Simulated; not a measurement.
# Structure of Ba₂YCu₃O₆

Ba₂YCu₃O₆, tetragonal, space group P4/mmm (No. 123); a = 3.796 Å and c = 11.597 Å. The picture shows the structure after relaxing cell and atoms with PBEsol with D3(BJ) dispersion.

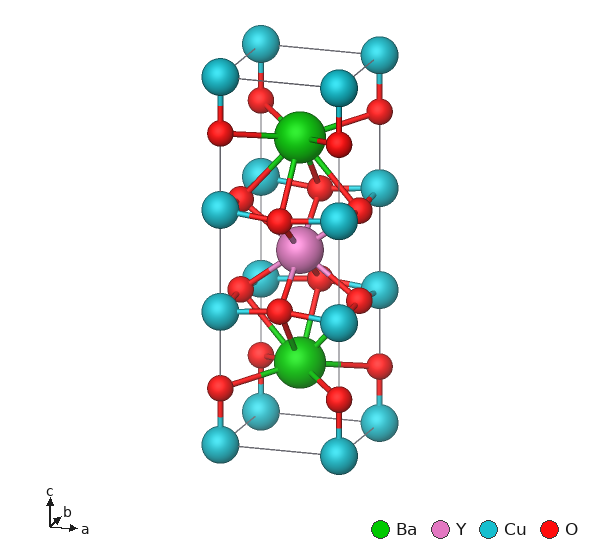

The picture shows more atoms than one cell owns: a corner is shared by eight cells, an edge by four and a face by two. That gives:

| element | place | drawn | share of each | atoms |
| --- | --- | --- | --- | --- |
| Ba | inside | 2 | 1 | 2 |
| Y | inside | 1 | 1 | 1 |
| Cu | at a corner | 8 | 1/8 | 1 |
| Cu | on an edge | 8 | 1/4 | 2 |
| O | on an edge | 8 | 1/4 | 2 |
| O | on a face | 8 | 1/2 | 4 |

So the cell holds 2 Ba, 1 Y, 3 Cu and 6 O, which is one formula unit of Ba₂YCu₃O₆.

Its volume is 167.15 Å³ and the atoms in it weigh 650.19 u, so the density is 650.19 × 1.6605 / 167.15 = 6.46 g/cm³.

The run (cell relaxation, PBEsol+D3(BJ), Ba2YCu3O6, 12 atoms, k-mesh 12×12×4, cutoff 420 eV) took 8.2 min on 4 threads of Intel Xeon at 2.50GHz (Skylake/Cascade Lake), shared host.
